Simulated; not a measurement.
# Phonon branches of SrO

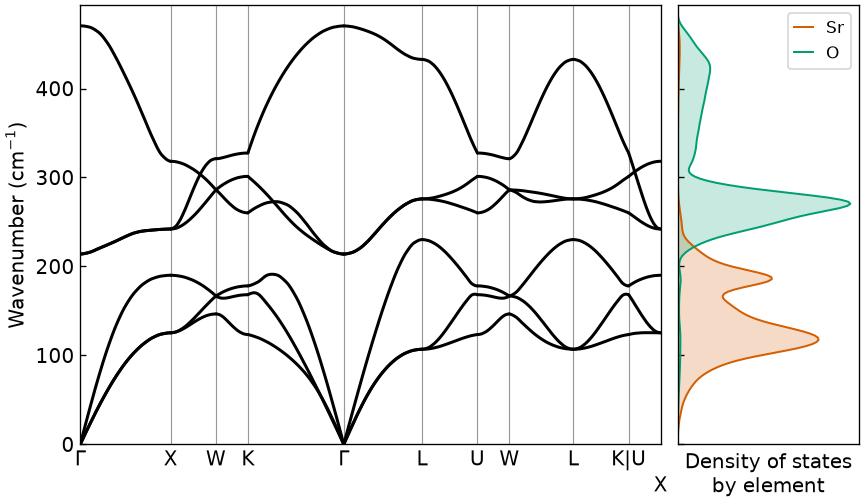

SrO in the cubic space group Fm3̄m, with a = 5.160 Å. Frequencies computed with r²SCAN from displaced atoms in supercells that cover a 6 × 6 × 6 mesh of wavevectors (a plane-wave cutoff of 500 eV and 6 × 6 × 6 k-points for the unit cell), at the computed lattice constants. The density of states beside it is slightly smoothed.

The highest frequency on these lines is 470 cm⁻¹, at Γ. In the lowest 30 % of the frequency range Sr has 97 % of the density of states, in the highest quarter O has 95 %. Along Γ–X, for example, the two lowest branches coincide: they are the transverse acoustic pair, which reaches 125 cm⁻¹ at X. At 300 K the thermal energy kT corresponds to 209 cm⁻¹; the harmonic heat capacity then reaches 90 % of the classical 3R per mole of atoms. The zero-point energy comes to 41.4 meV per atom. Close to Γ the long-range electric field of the longitudinal optical vibrations matters: towards X the highest mode starts at 470 cm⁻¹, while without that field no zone-centre mode would lie above 214 cm⁻¹.

Run time: 11 min on 1 × NVIDIA GB200 (shared by up to 2 runs) with 18 threads of Arm Neoverse V2, shared host (finite-displacement phonons and thermal conductivity, r2SCAN, SrO, 2 atoms in the unit cell, k-mesh 6×6×6, cutoff 500 eV, q-mesh 6×6×6, third-order supercell 3×3×3, dense mesh 21×21×21).
